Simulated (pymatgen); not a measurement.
# X-ray and neutron powder patterns of Eu₂RuH₆

Eu₂RuH₆ in the cubic space group Fm3̄m, a = 7.479 Å (computed by DFT). Both patterns were computed from this one structure by kinematic theory, for X-rays of 1 Å and neutrons of 2.52 Å (nuclear scattering alone). The axis Q = 4π sin θ/λ doesn’t depend on the wavelength, so lines of the same planes stand at the same place.

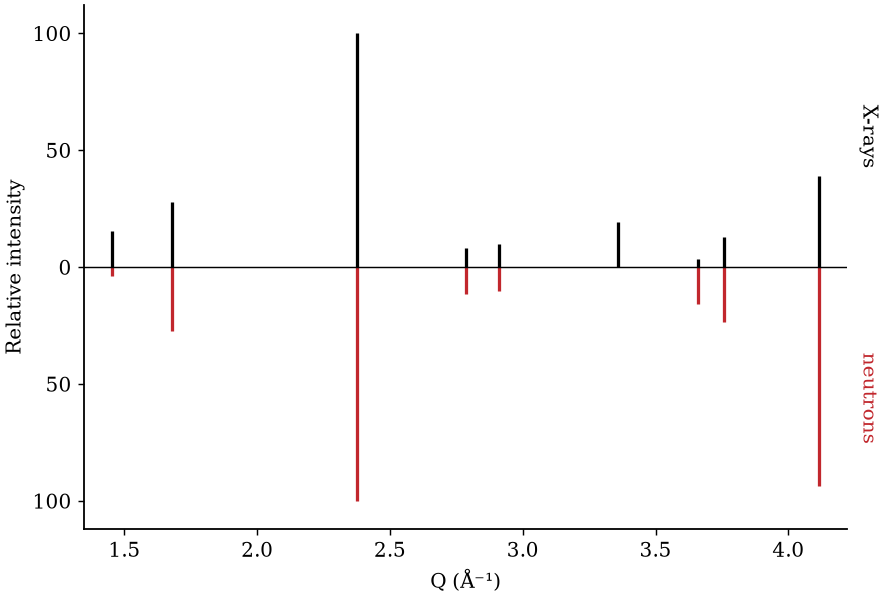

(220), at d = 2.644 Å, is the strongest line with both in the range shown. (422) goes from 39 % with X-rays to 94 % with neutrons. X-rays scatter from electrons, so Eu with 63 of them outweighs H with 1, and the atoms' scattering falls off towards high Q. Neutrons scatter from nuclei, without such a fall-off, and with scattering lengths that have nothing to do with the number of electrons: 7.2 fm for Eu, 7.0 fm for Ru and −3.7 fm for H. The negative sign of H means a phase opposite to that of the other nuclei. The X-ray pattern was computed with B factors of 0.4 to 1.2 Å², the neutron pattern with B factors of 0.9 to 1.7 Å². Both patterns are scaled to their strongest line in the range shown; lines under about 2 % are missing. The run says nothing on whether this crystal structure is the stable one.

Run times and hardware (pymatgen, Eu2H6Ru), all on 1 thread of Arm Neoverse V2, shared host:

| run | wall time |
| --- | --- |
| X-ray powder pattern | 1.3 s |
| neutron powder pattern | 1.6 s |
